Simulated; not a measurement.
# ε₂ of ZnS: LDA, PBEsol and r²SCAN compared

ZnS, cubic, space group F4̄3m (No. 216); a = 5.404 Å. The same cell was run with LDA, PBEsol and r²SCAN on 10 × 10 × 10 k-points, for independent particles. The plot shows ε₂.

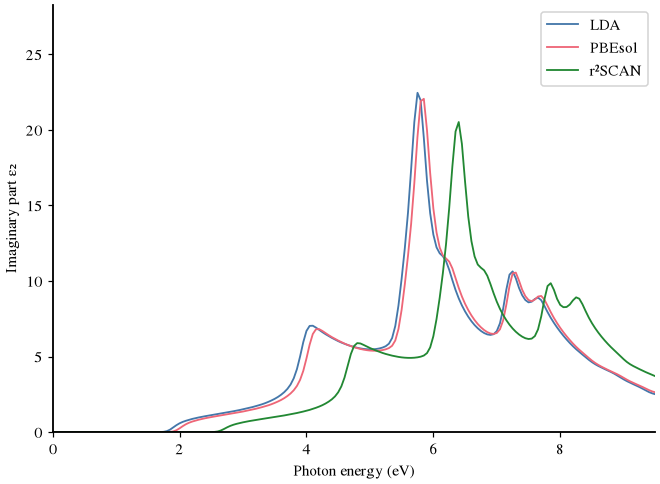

| functional | smallest vertical gap (eV) | ε∞ | one peak of ε₂ (eV) |
| --- | --- | --- | --- |
| LDA | 1.86 | 6.70 | 5.8 |
| PBEsol | 1.97 | 6.53 | 5.8 |
| r²SCAN | 2.66 | 5.63 | 6.4 |

r²SCAN opens the widest vertical gap, 2.66 eV, 0.80 eV more than LDA, and has the lowest ε∞. Moved up by 0.65 eV, the curve of LDA stays within 13 % of the tallest peak from that of r²SCAN. Small bumps can be left over from the k-mesh. The attraction between electron and hole is left out; it would move strength to lower energies. Local fields are left out. All of these functionals as a rule give too small a gap.

Unless a measurement is named, the values are calculated.

Measured cost of the runs behind these results (SCF and optical response, ZnS, 2 atoms, k-mesh 7×7×7, dense mesh 10×10×10), all on 4 threads of Arm Neoverse V2, shared host:

| level | cutoff | wall time |
| --- | --- | --- |
| r2SCAN | 500 eV | 10 s |
| LDA | 420 eV | 6.3 s |
| PBEsol | 420 eV | 6.4 s |
